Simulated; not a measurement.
## Single-point calculation, with input and output: SiC

System: SiC (4 atoms in the cell).
Method: DFT, PBE, plane waves, PAW, no spin polarisation.

The structure derives from a Materials Project entry. Figures and captions count atoms from 1; the log counts them from 0 in places.

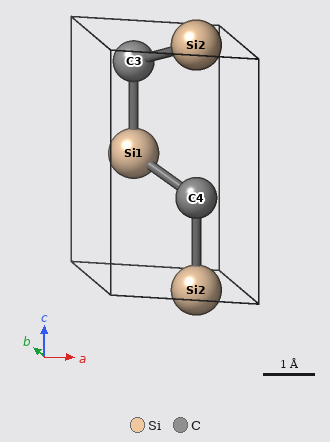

**Figure 1.** The input geometry (ball-and-stick view of the cell of the calculation, seen slightly off an axis; atoms are numbered from 1 in the order of the input).

**The input**
```yaml
crystal:
  lattice:
    - [3.0403693141, 0.0, 0.0]
    - [-1.520184657, 2.6330370629, 0.0]
    - [0.0, 0.0, 4.9873128397]
  atoms:
    - { symbol: Si, position: [0.3333333333, 0.6666666667, 0.4995762642] }
    - { symbol: Si, position: [0.6666666667, 0.3333333333, 0.9995762642] }
    - { symbol: C, position: [0.3333333333, 0.6666666667, 0.8754237358] }
    - { symbol: C, position: [0.6666666667, 0.3333333333, 0.3754237358] }
basis:
  ecutwfc: 420
kpoints:
  mp_grid: { grid: [12, 12, 6] }
hamiltonian:
  xc: pbe
scf:
  occupations: { method: fermi_dirac, width: 0.05 }
output:
  forces: true
  eigenvalues: true
  stress: true
```

Machine: 1 thread of Intel Xeon (Granite Rapids), 12 GiB of memory available, shared host.

Launched with:
```bash
dft run input.yaml --threads 1 --pin off --max-ram 2560MiB --backend cpu --events-out ev --progress --plain --runs-dir out
```

**Output**
```
Engine: dft, x86_64-unknown-linux-gnu
Pseudopotentials: kind: paw
Pseudopotential: Si, paw, valence charge 4, recommended cutoff 420 eV (normal), Si.paw
Pseudopotential: C, paw, valence charge 4, recommended cutoff 420 eV (normal), C.paw
Functional definition: PBE
  parameter kappa = 0.804
  parameter beta = 0.06672455060314922
  exchange = pbe_x(kappa = kappa, mu = beta*pi^2/3)
  correlation = pbe_c(beta = beta)
Crystal: 4 atoms, lattice volume = 39.925 Å³
Basis set: ecut = 420 eV, 785 PW (Γ), exchange–correlation on 48×48×72 points (8 copies of the dense FFT grid, shifted against one another)
Bands: 12, of which v1, the nominal top of the filled ones, is band 8 counted from 1 (7 counted from 0)
Symmetry: 12 space group operations
Space group: P63mc (ITA 186), of the structure as read, at distance tolerance 3.4e-5 Å
k-points: 76 of 864 (time reversal used)
Non-local potential: Si, projectors of the file, l = 0: 2, l = 1: 2, l = 2: 2
Non-local potential: C, projectors of the file, l = 0: 2, l = 1: 2, l = 2: 1
PAW form: soft (Blöchl's): semilocal exchange-correlation on the pseudo side does not see the compensation charge
PAW one-centre angular grid: Si, 110 points (default); XC on 64 Gauss nodes
PAW one-centre angular grid: C, 110 points (default); XC on 64 Gauss nodes
Initial density: superposition of atomic densities (neutral atoms: chi_scale 0, normalization atom), corrected by the library's trained network
Initial wavefunctions: pseudopotential atomic-orbital guess
Functional: x = pbe(κ = 0.804, μ = 0.2195149727645171), c = pbe(β = 0.06672455060314922)
SCF iter   1: F=—  HF=-1774.233988 eV  |F-HF|=—  |Δ(HF+E_count)|=         —  Δρ=2.39e-3  dr2=2.24e-3  ethr=1.77e-3  ⟨swp⟩=5.2  Hψ=5967  notcnv=0
preconditioner: auto → none  [insulator: Δε(μ)=2.196 eV  Ē_g=12.165 eV  σ=0.050 eV  W_gap=1.00  n_scr=2 (ndim 8)  ℏωp=23.5 eV  f_vac=0.000  D(μ)=0.00/eV (n_scr^D=0)  ε∞_Penn≈4.7]
SCF iter   2: F=—  HF=-1774.233994 eV  |F-HF|=—  |Δ(HF+E_count)|=   6.24e-6  Δρ=8.67e-4  dr2=1.54e-4  ethr=1.40e-5  ⟨swp⟩=2.3  Hψ=2127  notcnv=0
SCF iter   3: F=—  HF=-1774.234038 eV  |F-HF|=—  |Δ(HF+E_count)|=   4.39e-5  Δρ=3.92e-4  dr2=2.35e-5  ethr=9.65e-7  ⟨swp⟩=2.2  Hψ=1426  notcnv=0
SCF iter   4: F=—  HF=-1774.234074 eV  |F-HF|=—  |Δ(HF+E_count)|=   3.63e-5  Δρ=9.07e-5  dr2=1.37e-6  ethr=1.47e-7  ⟨swp⟩=2.6  Hψ=1505  notcnv=0
iter 5 did not close the SCF: its close was put off for the readings that it lacked (scf_convergence_deferred on its scf_iter line)
SCF iter   5: F=-1774.234077 eV  HF=-1774.234077 eV  |F-HF|=2.43e-8  |Δ(HF+E_count)|=   2.26e-6  Δρ=9.57e-6  dr2=1.54e-8  ethr=8.55e-9  ⟨swp⟩=2.4  Hψ=1506  notcnv=0
SCF iter   6: F=-1774.234077 eV  HF=-1774.234077 eV  |F-HF|=2.85e-10  |Δ(HF+E_count)|=   2.70e-8  Δρ=9.15e-7  dr2=1.25e-10  ethr=9.62e-11  ⟨swp⟩=2.1  Hψ=3247  notcnv=0
SCF 1 converged in 6 iterations: F = -1774.234077 eV  dr2 = 1.25e-10
  greatest PAW one-centre occupation: 0.650 electrons in one spin orbital (limit 2), on the C atom at site 3 (counted from 0), in its partial waves of l = 0
SCF converged after 6 iterations
Free energy (F): -1774.234077 eV
Harris-Foulkes:  -1774.234077 eV  (|F-HF|=2.85e-10)
Internal energy: -1774.234077 eV  (E = F + TS)
E sigma→0 (E₀):  -1774.234077 eV
Fermi energy:    11.217953 eV
--- Per-component energies (eV) ---
  E_band       = 63.288892
  E_kinetic    = 275.557525
  E_local      = -206.273534  (includes V_loc(G=0)·N_el)
  E_nonlocal   = 104.610527
  E_hartree    = 64.355208
  E_xc         = -212.393887
  E_vxc        = -220.545176  (∫ρ·V_xc dr)
  E_paw        = -1224.506357  (= ΣΔE_a)
  E_vpaw       = -18.770906  (= ΣTr[D̂ρ^β])
  E_aug_tail   = 0.000027  (compensation charges beyond the density's cutoff)
  E_ewald      = -575.583587
  E_smearing   = -0.000000  (= −TS)
  E_closure    = -0.000000  (closes the sum)
  Σ components = -1774.234077   (vs F -1774.234077, Δ=0.00e0)
--- Forces (eV/Å), atoms counted from 1 ---
  atom   1  Si     0.00000000    -0.00000000     0.00448908
  atom   2  Si    -0.00000000     0.00000000     0.00448908
  atom   3  C      0.00000000    -0.00000000    -0.00449139
  atom   4  C     -0.00000000     0.00000000    -0.00449139
  max |Σ_I F_I| component: 4.62e-6 eV/Å
--- Stress (GPa, compression-positive) ---
       12.016929       0.000000       0.000000
        0.000000      12.016929       0.000000
        0.000000       0.000000      11.987882
  P = ⅓ Tr σ = 12.0072 GPa (120.072 kbar)
--- Band table (eV; the first three rows and the last of 76) ---
  k-point 0: bands = ["-5.7667", "-2.0621", "1.1861", "8.7524", "8.7524", "9.9793", "10.0873", "10.0873", "15.1800", "16.6617", "16.9665", "16.9665"]
  k-point 1: bands = ["-5.6270", "-2.6378", "1.9868", "8.8299", "8.8299", "9.2407", "9.9842", "9.9842", "15.3070", "17.0042", "17.0042", "17.1893"]
  k-point 2: bands = ["-5.2119", "-3.6362", "3.6445", "7.5588", "9.0485", "9.0485", "9.7124", "9.7124", "15.6810", "17.0342", "17.1959", "17.1959"]
  k-point 75: bands = ["-0.8027", "-0.8027", "2.2261", "2.2261", "4.2731", "4.2731", "8.3374", "8.3374", "15.3392", "15.3392", "16.1763", "16.1763"]
```

**Results in brief**

- outcome: converged
- space group (tolerance 0.01 Å): P6₃mc (186)
- electrons treated: 16
- free energy: −1774.2341 eV
- Fermi energy: 11.218 eV
- gap on the k-point mesh: 2.22 eV
- pressure: 12.01 GPa
- largest force (length of the vector): 0.004 eV/Å
- wall time: 3.1 s
- peak memory: 0.39 GiB

**Notes**

Settings chosen away from the usual ones: scf.occupations.method set to fermi_dirac (from gaussian); scf.occupations.width set to 0.05 (from 0.02). The cell is under a pressure of 12.0 GPa at this level, so it is not at its equilibrium volume.
